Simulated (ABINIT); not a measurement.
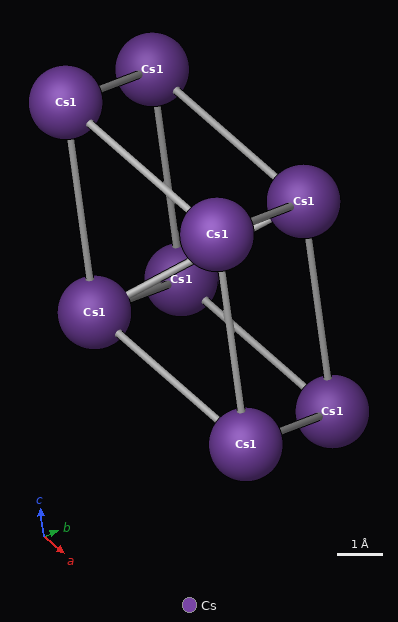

The input geometry (ball-and-stick view of the cell of the calculation, seen slightly off an axis; atoms are numbered from 1 in the order of the input). An atom can appear more than once, as a periodic image. Near neighbours in the periodic cell (some may lie outside the picture): Cs has 8 Cs at 5.37 Å.

Phonons q calculation of Cs

Cs (Im-3m, 1 atom in the cell), computed with Kohn-Sham DFT of a periodic cell, PBE, PseudoDojo NC SR PBE v0.4.1 standard, no spin polarisation (ABINIT 10.8.3).

The structure derives from a Materials Project entry.

### Input file
```
# Datasets
ndtset 2

# Pseudopotentials
pp_dirpath "./"
pseudos "Cs.upf"

# Structure
acell 5.3657810091 5.3657810091 5.3657810091 Angstrom
rprim
    -0.5773502692     0.5773502692     0.5773502692
     0.5773502692    -0.5773502692     0.5773502692
     0.5773502692     0.5773502692    -0.5773502692
ntypat 1
znucl 55
natom 1
typat 1
chkprim 0
chksymtnons 0
tolsym 1.0e-6
xred
            0.0            0.0            0.0

# Plane-wave basis
ecut 25.0
ecutsm 0.5

# k points
ngkpt 8 8 8
nshiftk 1
shiftk 0.0 0.0 0.0

# Exchange and correlation
ixc 11

# Bands and occupations
nband 13
occopt 6
tsmear 0.136 eV

# SCF cycle
nstep 80

# Output
prteig 0
prtebands 0
prtwf 0
prtden 0
prtpot 0

# Dataset 1: ground state
kptopt1 1
tolvrs1 1.0e-15
prtwf1 1
tolwfr1 1.0e-14
nbdbuf1 4
nline1 6

# Dataset 2: atomic displacements at q = 0.25 0.25 0.25
rfphon2 1
rfatpol2 1 1
rfdir2 1 1 1
getwfk2 1
kptopt2 3
nqpt2 1
qpt2 1/4 1/4 1/4
tolvrs2 1.0e-8
```

Machine: 1 thread of Arm Neoverse V1, 24 GiB of memory available, shared host.

Launched with:
```bash
abinit run.abi > log 2>&1
```

### Log
```
.Version 10.8.3 of ABINIT
 DATASET    1 : space group Im -3 m (#229); Bravais cI (body-center cubic)
================================================================================
 Values of the parameters that define the memory need for DATASET  1.
     intxc =       0    ionmov =       0      iscf =       7    lmnmax =       8
     lnmax =       8     mgfft =      48  mpssoang =       4    mqgrid =    3001
     natom =       1  nloc_mem =       1    nspden =       1   nspinor =       1
    nsppol =       1      nsym =      48    n1xccc =    2501    ntypat =       1
    occopt =       6   xclevel =       2
       mpw =        4822          nfft =      110592          nkpt =          29
================================================================================
================================================================================

 DATASET    2 : space group Im -3 m (#229); Bravais cI (body-center cubic)
================================================================================
 Values of the parameters that define the memory need for DATASET  2 (RF).
     intxc =       0      iscf =       7    lmnmax =       8     lnmax =       8
     mgfft =      48  mpssoang =       4    mqgrid =    3001     natom =       1
  nloc_mem =       1    nspden =       1   nspinor =       1    nsppol =       1
      nsym =      48    n1xccc =    2501    ntypat =       1    occopt =       6
   xclevel =       2
      nfft =      110592          nkpt =         512
================================================================================
================================================================================

--------------------------------------------------------------------------------
------------- Echo of variables that govern the present computation ------------
--------------------------------------------------------------------------------
 -outvars: echo values of preprocessed input variables --------
            acell      1.0139856559E+01  1.0139856559E+01  1.0139856559E+01 Bohr
              amu      1.32905430E+02
          chkprim           0
      chksymtnons           0
             ecut      2.50000000E+01 Hartree
           ecutsm      5.00000000E-01 Hartree
           getwfk1          0
           getwfk2          1
                       outvar_i_n : Printing only first  50 k-points.
              ixc          11
           jdtset        1    2
                       outvar_i_n : Printing only first  50 k-points.
           kptopt1          1
           kptopt2          3
         kptrlatt        8    0    0      0    8    0      0    0    8
          kptrlen      8.11188525E+01
            natom           1
            nband1         13
            nband2         13
           nbdbuf1          4
           nbdbuf2          2
           ndtset           2
            ngfft          48      48      48
             nkpt1         29
             nkpt2        512
            nline1          6
            nline2          4
             nqpt1          0
             nqpt2          1
            nstep          80
             nsym          48
           ntypat           1
                       prtocc : prtvol=0, do not print more k-points.
           occopt           6
        optdriver1          0
        optdriver2          1
           prtden           0
        prtebands           0
           prteig           0
            prtwf1          1
            prtwf2          0
              qpt1     0.00000000E+00  0.00000000E+00  0.00000000E+00
              qpt2     2.50000000E-01  2.50000000E-01  2.50000000E-01
           rfphon1          0
           rfphon2          1
            rprim     -5.7735026920E-01  5.7735026920E-01  5.7735026920E-01
                       5.7735026920E-01 -5.7735026920E-01  5.7735026920E-01
                       5.7735026920E-01  5.7735026920E-01 -5.7735026920E-01
          spgroup         229
           tolsym      1.00000000E-06
           tolvrs1     1.00000000E-15
           tolvrs2     1.00000000E-08
           tolwfr1     1.00000000E-14
           tolwfr2     0.00000000E+00
           tsmear      4.99790782E-03 Hartree
            typat      1
                       outvars : Printing only first  50 k-points.
            znucl       55.00000

================================================================================

 chkinp: Checking input parameters for consistency, jdtset=   1.

 chkinp: Checking input parameters for consistency, jdtset=   2.

================================================================================
== DATASET  1 ==================================================================

--- !DatasetInfo
iteration_state: {dtset: 1, }
dimensions: {natom: 1, nkpt: 29, mband: 13, nsppol: 1, nspinor: 1, nspden: 1, mpw: 4822, }
cutoff_energies: {ecut:  25.0, pawecutdg:  -1.0, }
electrons: {nelect:   9.00000000E+00, charge:   0.00000000E+00, occopt:   6.00000000E+00, tsmear:   4.99790782E-03, }
meta: {optdriver: 0, ionmov: 0, optcell: 0, iscf: 7, paral_kgb: 0, }
...

 Exchange-correlation functional for the present dataset will be:
  GGA: Perdew-Burke-Ernzerhof functional - ixc=11
  J.P.Perdew, K.Burke, M.Ernzerhof, PRL 77, 3865 (1996)

 Real(R)+Recip(G) space primitive vectors, cartesian coordinates (Bohr,Bohr^-1):
 R(1)= -5.8542489  5.8542489  5.8542489  G(1)=  0.0000000  0.0854081  0.0854081
 R(2)=  5.8542489 -5.8542489  5.8542489  G(2)=  0.0854081  0.0000000  0.0854081
 R(3)=  5.8542489  5.8542489 -5.8542489  G(3)=  0.0854081  0.0854081  0.0000000
 Unit cell volume ucvol=  8.0255267E+02 bohr^3
 Angles (23,13,12)=  1.09471221E+02  1.09471221E+02  1.09471221E+02 degrees

 getcut: wavevector=  0.0000  0.0000  0.0000  ngfft=  48  48  48
         ecut(hartree)=     25.000   => boxcut(ratio)=   2.10317

--- Pseudopotential description ------------------------------------------------
- pspini: atom type   1  psp file is ./Cs.upf
  55.00000   9.00000  171031                  znucl, zion, pspdat
12 -101130 3 -1 2414                          pspcod,pspxc,lmax,lloc,mmax
     nproj     2     2     2     2

   2.05349721E+02                                ecore*ucvol(ha*bohr**3)
--------------------------------------------------------------------------------

================================================================================

--- !BeginCycle
iteration_state: {dtset: 1, }
solver: {iscf: 7, nstep: 80, nline: 6, wfoptalg: 0, }
tolerances: {tolwfr: 1.00E-14, tolvrs: 1.00E-15, }
...

     iter   Etot(hartree)      deltaE(h)  residm     vres2
 ETOT  1  -23.372703042107    -2.337E+01 5.914E-03 1.436E+00
 ETOT  2  -23.376371879757    -3.669E-03 5.742E-07 1.018E-01
 ETOT  3  -23.376374326158    -2.446E-06 4.363E-08 8.869E-03
 ETOT  4  -23.376374527082    -2.009E-07 7.510E-09 2.792E-03
 ETOT  5  -23.376374597957    -7.088E-08 7.325E-09 1.490E-04
 ETOT  6  -23.376374606399    -8.442E-09 4.876E-10 5.482E-07
 ETOT  7  -23.376374606419    -2.050E-11 6.848E-13 6.573E-08
 ETOT  8  -23.376374606423    -3.489E-12 1.194E-13 1.508E-09
 ETOT  9  -23.376374606422     5.045E-13 9.948E-15 7.838E-11
 ETOT 10  -23.376374606424    -1.286E-12 9.992E-15 4.015E-13
 ETOT 11  -23.376374606424    -2.345E-13 9.787E-15 2.594E-14
 ETOT 12  -23.376374606422     2.149E-12 9.820E-15 3.569E-16

 At SCF step   12  max residual=  9.82E-15 < tolwfr=  1.00E-14 AND vres2   =  3.57E-16 < tolvrs=  1.00E-15 =>converged.

 Cartesian components of stress tensor (hartree/bohr^3)
  sigma(1 1)=  1.01067253E-06  sigma(3 2)=  0.00000000E+00
  sigma(2 2)=  1.01067253E-06  sigma(3 1)=  0.00000000E+00
  sigma(3 3)=  1.01067253E-06  sigma(2 1)=  0.00000000E+00

--- !ResultsGS
iteration_state: {dtset: 1, }
comment   : Summary of ground state results
lattice_vectors:
- [ -5.8542489,   5.8542489,   5.8542489, ]
- [  5.8542489,  -5.8542489,   5.8542489, ]
- [  5.8542489,   5.8542489,  -5.8542489, ]
lattice_lengths: [  10.13986,   10.13986,   10.13986, ]
lattice_angles: [109.471, 109.471, 109.471, ] # degrees, (23, 13, 12)
lattice_volume:   8.0255267E+02
convergence: {deltae:  2.149E-12, res2:  3.569E-16, residm:  9.820E-15, diffor: null, }
etotal    :  -2.33763746E+01
entropy   :   0.00000000E+00
fermie    :   4.93944378E-02
cartesian_stress_tensor: # hartree/bohr^3
- [  1.01067253E-06,   0.00000000E+00,   0.00000000E+00, ]
- [  0.00000000E+00,   1.01067253E-06,   0.00000000E+00, ]
- [  0.00000000E+00,   0.00000000E+00,   1.01067253E-06, ]
pressure_GPa:  -2.9735E-02
xred      :
- [  0.0000E+00,   0.0000E+00,   0.0000E+00, Cs]
cartesian_forces: # hartree/bohr
- [ -0.00000000E+00,  -0.00000000E+00,  -0.00000000E+00, ]
force_length_stats: {min:   0.00000000E+00, max:   0.00000000E+00, mean:   0.00000000E+00, }
...

 Integrated electronic density in atomic spheres:
 ------------------------------------------------
 Atom  Sphere_radius  Integrated_density
    1        2.00000          4.48830449
================================================================================

 ----iterations are completed or convergence reached----

 Mean square residual over all n,k,spin=   38.636E-16; max=  98.200E-16
 reduced coordinates (array xred) for    1 atoms
       0.000000000000      0.000000000000      0.000000000000
 rms dE/dt=  0.0000E+00; max dE/dt=  0.0000E+00; dE/dt below (all hartree)
    1       0.000000000000      0.000000000000      0.000000000000

 cartesian coordinates (angstrom) at end:
    1      0.00000000000000     0.00000000000000     0.00000000000000

 cartesian forces (hartree/bohr) at end:
    1     -0.00000000000000    -0.00000000000000    -0.00000000000000
 frms,max,avg= 0.0000000E+00 0.0000000E+00   0.000E+00  0.000E+00  0.000E+00 h/b

 cartesian forces (eV/Angstrom) at end:
    1     -0.00000000000000    -0.00000000000000    -0.00000000000000
 frms,max,avg= 0.0000000E+00 0.0000000E+00   0.000E+00  0.000E+00  0.000E+00 e/A
 length scales= 10.139856558796 10.139856558796 10.139856558796 bohr
              =  5.365781009100  5.365781009100  5.365781009100 angstroms
 Fermi (or HOMO) energy (hartree) =   0.04939   Average Vxc (hartree)=  -0.19644
 Eigenvalues (hartree) for nkpt=  29  k points:
 kpt#   1, nband= 13, wtk=  0.00195, kpt=  0.0000  0.0000  0.0000 (reduced coord)
  -0.82873   -0.34163   -0.34163   -0.34163   -0.01149    0.13981    0.13981    0.13981
   0.17053    0.17053    0.24049    0.24049    0.24049
      occupation numbers for kpt#   1
   2.00000    2.00000    2.00000    2.00000    2.00000    0.00000    0.00000    0.00000
   0.00000    0.00000    0.00000    0.00000    0.00000
 prteigrs : prtvol=0 or 1, do not print more k-points.

--- !EnergyTerms
iteration_state     : {dtset: 1, }
comment             : Components of total free energy in Hartree
kinetic             :  5.10879530106867E+00
hartree             :  5.10065486241978E+00
xc                  : -6.83260023281325E+00
Ewald energy        : -1.25882036170284E+01
psp_core            :  2.55870709405810E-01
local_psp           : -1.76955018088232E+01
non_local_psp       :  3.27476020852824E+00
internal            : -2.33762245772423E+01
'-kT*entropy'       : -1.50029179337678E-04
total_energy        : -2.33763746064217E+01
total_energy_eV     : -6.36103558446082E+02
band_energy         : -3.69017600245996E+00
...

 Cartesian components of stress tensor (hartree/bohr^3)
  sigma(1 1)=  1.01067253E-06  sigma(3 2)=  0.00000000E+00
  sigma(2 2)=  1.01067253E-06  sigma(3 1)=  0.00000000E+00
  sigma(3 3)=  1.01067253E-06  sigma(2 1)=  0.00000000E+00

-Cartesian components of stress tensor (GPa)         [Pressure= -2.9735E-02 GPa]
- sigma(1 1)=  2.97350124E-02  sigma(3 2)=  0.00000000E+00
- sigma(2 2)=  2.97350124E-02  sigma(3 1)=  0.00000000E+00
- sigma(3 3)=  2.97350124E-02  sigma(2 1)=  0.00000000E+00

================================================================================
== DATASET  2 ==================================================================

--- !DatasetInfo
iteration_state: {dtset: 2, }
dimensions: {natom: 1, nkpt: 512, mband: 13, nsppol: 1, nspinor: 1, nspden: 1, mpw: 4874, }
cutoff_energies: {ecut:  25.0, pawecutdg:  -1.0, }
electrons: {nelect:   9.00000000E+00, charge:   0.00000000E+00, occopt:   6.00000000E+00, tsmear:   4.99790782E-03, }
meta: {optdriver: 1, rfphon: 1, }
...

 mkfilename : getwfk/=0, take file _WFK from output of DATASET   1.

 Exchange-correlation functional for the present dataset will be:
  GGA: Perdew-Burke-Ernzerhof functional - ixc=11
  J.P.Perdew, K.Burke, M.Ernzerhof, PRL 77, 3865 (1996)

 Real(R)+Recip(G) space primitive vectors, cartesian coordinates (Bohr,Bohr^-1):
 R(1)= -5.8542489  5.8542489  5.8542489  G(1)=  0.0000000  0.0854081  0.0854081
 R(2)=  5.8542489 -5.8542489  5.8542489  G(2)=  0.0854081  0.0000000  0.0854081
 R(3)=  5.8542489  5.8542489 -5.8542489  G(3)=  0.0854081  0.0854081  0.0000000
 Unit cell volume ucvol=  8.0255267E+02 bohr^3
 Angles (23,13,12)=  1.09471221E+02  1.09471221E+02  1.09471221E+02 degrees
 setup1 : take into account q-point for computing boxcut.

 getcut: wavevector=  0.2500  0.2500  0.2500  ngfft=  48  48  48
         ecut(hartree)=     25.000   => boxcut(ratio)=   2.08218
--------------------------------------------------------------------------------

 ==>  initialize data related to q vector <==

 The list of irreducible perturbations for this q vector is:
    1)    idir= 1    ipert=   1

================================================================================

 The perturbation idir=   2  ipert=   1 is
 symmetric of a previously calculated perturbation.
 So, its SCF calculation is not needed.

 The perturbation idir=   3  ipert=   1 is
 symmetric of a previously calculated perturbation.
 So, its SCF calculation is not needed.

--------------------------------------------------------------------------------
 Perturbation wavevector (in red.coord.)   0.250000  0.250000  0.250000
 Perturbation : displacement of atom   1   along direction   1
 Found     2 symmetries that leave the perturbation invariant.
 symkpt : the number of k-points, thanks to the symmetries,
 is reduced to   288 .

--------------------------------------------------------------------------------

--------------------------------------------------------------------------------

 dfpt_looppert : total number of electrons, from k and k+q
  fully or partially occupied states are    9.000000E+00 and    9.000000E+00.
 Initialisation of the first-order wave-functions :
  ireadwf=   0

--- !BeginCycle
iteration_state: {dtset: 2, }
solver: {iscf: 7, nstep: 80, nline: 4, wfoptalg: 0, }
tolerances: {tolvrs: 1.00E-08, }
...

     iter   2DEtotal(Ha)        deltaE(Ha) residm    vres2
-ETOT  1  0.71940099025632     -1.040E+03 2.726E+00 1.501E+02
 ETOT  2  0.34497909111418     -3.744E-01 3.086E-01 5.622E+01
 ETOT  3  0.33457417095327     -1.040E-02 3.933E-02 1.314E+01
 ETOT  4  0.33312926566363     -1.445E-03 5.786E-03 2.246E+00
 ETOT  5  0.33286399443377     -2.653E-04 7.012E-04 1.350E-01
 ETOT  6  0.33284588287883     -1.811E-05 1.247E-04 6.243E-03
 ETOT  7  0.33284496133787     -9.215E-07 2.029E-05 3.492E-04
 ETOT  8  0.33284491039434     -5.094E-08 3.463E-06 5.367E-06
 ETOT  9  0.33284490972086     -6.735E-10 6.303E-07 4.871E-07
 ETOT 10  0.33284490964469     -7.617E-11 1.062E-07 5.577E-08
 ETOT 11  0.33284490965197      7.276E-12 1.987E-08 5.254E-09

 At SCF step   11       vres2   =  5.25E-09 < tolvrs=  1.00E-08 =>converged.
================================================================================

 ----iterations are completed or convergence reached----

 Mean square residual over all n,k,spin=   13.661E-12; max=  19.870E-09

 2DEtotal=    0.3328449097E+00 Ha. Also 2DEtotal=    0.905717139655E+01 eV
    (2DErelax=   -1.0407759737E+03 Ha. 2DEnonrelax=    1.0411088186E+03 Ha)
    (  non-var. 2DEtotal :    3.3284776348E-01 Ha)

================================================================================

 ---- first-order wavefunction calculations are completed ----

 ==> Compute Derivative Database <==

  Dynamical matrix, in cartesian coordinates,
   if specified in the inputs, asr has been imposed
     j1       j2             matrix element
  dir pert dir pert     real part    imaginary part

   1    1   1    1         0.0032372931         0.0000000408

   2    1   2    1         0.0032372931         0.0000000408

   3    1   3    1         0.0032372931         0.0000000408

  Phonon wavevector (reduced coordinates) :  0.25000  0.25000  0.25000
 Phonon energies in Hartree :
   1.155951E-04  1.155951E-04  1.155951E-04
 Phonon frequencies in cm-1    :
   2.537020E+01  2.537020E+01  2.537020E+01

== END DATASET(S) ==============================================================
================================================================================

 -outvars: echo values of variables after computation  --------
            acell      1.0139856559E+01  1.0139856559E+01  1.0139856559E+01 Bohr
           etotal1    -2.3376374606E+01
           etotal2     3.3284490965E-01
            fcart1    -0.0000000000E+00 -0.0000000000E+00 -0.0000000000E+00
            fcart2     0.0000000000E+00  0.0000000000E+00  0.0000000000E+00
            rprim     -5.7735026920E-01  5.7735026920E-01  5.7735026920E-01
                       5.7735026920E-01 -5.7735026920E-01  5.7735026920E-01
                       5.7735026920E-01  5.7735026920E-01 -5.7735026920E-01
           strten1     1.0106725274E-06  1.0106725274E-06  1.0106725274E-06
                       0.0000000000E+00  0.0000000000E+00  0.0000000000E+00
           strten2     0.0000000000E+00  0.0000000000E+00  0.0000000000E+00
                       0.0000000000E+00  0.0000000000E+00  0.0000000000E+00
 Calculation completed.
```

### Key numbers

```tsv
quantity	value
outcome	converged
space group (tolerance 0.01 Å)	Im-3m (229)
electrons treated	9
free energy	−636.1036 eV
Fermi energy	1.344 eV
gap on the k-point mesh	none (metallic)
pressure	−0.03 GPa
largest force (length of the vector)	under 0.001 eV/Å
wall time	12 min
peak memory	0.97 GiB
```

### Notes

Further notes kept with the run: chneut/=0 not allowed with q/=0 => chneut reset to 0 locally; asr/=0 not allowed with q/=0 => asr reset to 0 locally.
